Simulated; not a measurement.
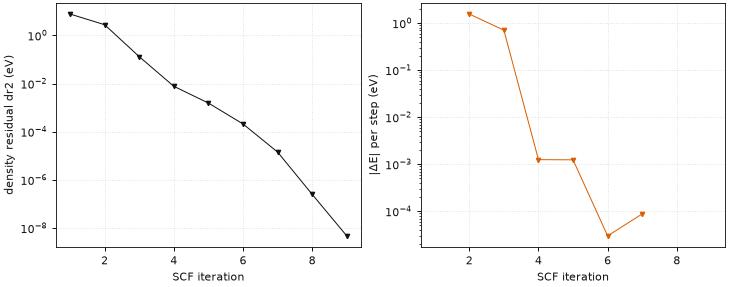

The plot shows the SCF iterations of a calculation: density residual dr2, step-to-step change of the Harris–Foulkes energy. Energy differences below 3 × 10⁻⁶ eV aren't drawn. The starting density is a sum of atomic densities corrected by a trained network.

Na₂S (3 atoms in the cell), run with an electronic-structure code.

```
crystal:
  lattice:
    - [0.0, 3.2839004098, 3.2839004098]
    - [3.2839004098, 0.0, 3.2839004098]
    - [3.2839004098, 3.2839004098, 0.0]
  atoms:
    - { symbol: Na, position: [0.25, 0.25, 0.25] }
    - { symbol: Na, position: [0.75, 0.75, 0.75] }
    - { symbol: S, position: [0.0, 0.0, 0.0] }
basis:
  ecutwfc: 420
kpoints:
  mp_grid: { grid: [8, 8, 8] }
hamiltonian:
  xc: pbe
scf:
  occupations: { method: fermi_dirac, width: 5.0 }
  max_iter: 50
output:
  forces: true
  eigenvalues: true
  stress: true
```

Run as:
```bash
dft run input.yaml --threads 1 --pin off --max-ram 1228MiB --backend cpu --events-out ev --progress --plain --runs-dir out
```

Did the calculation converge?

Answer. Converged, in 9 iterations. The residual falls at every step. From the first spectrum the program read the system as a metal and chose the Kerker preconditioner.

What is the residual at the start and at the end?

Answer. It starts near 8 and ends near 5 × 10⁻⁹ eV.

Is anything amiss with this input?

Answer. The input holds a fault (a smearing of electronvolts). The SCF closed all the same, which doesn't make the results meaningful for the real system.

Time and hardware: a run of the calculation behind this (3 atoms in its input) took 14 s of wall time on one thread of Arm Neoverse V2, with a peak memory of 0.44 GiB. The host was shared, and the program was a development build.
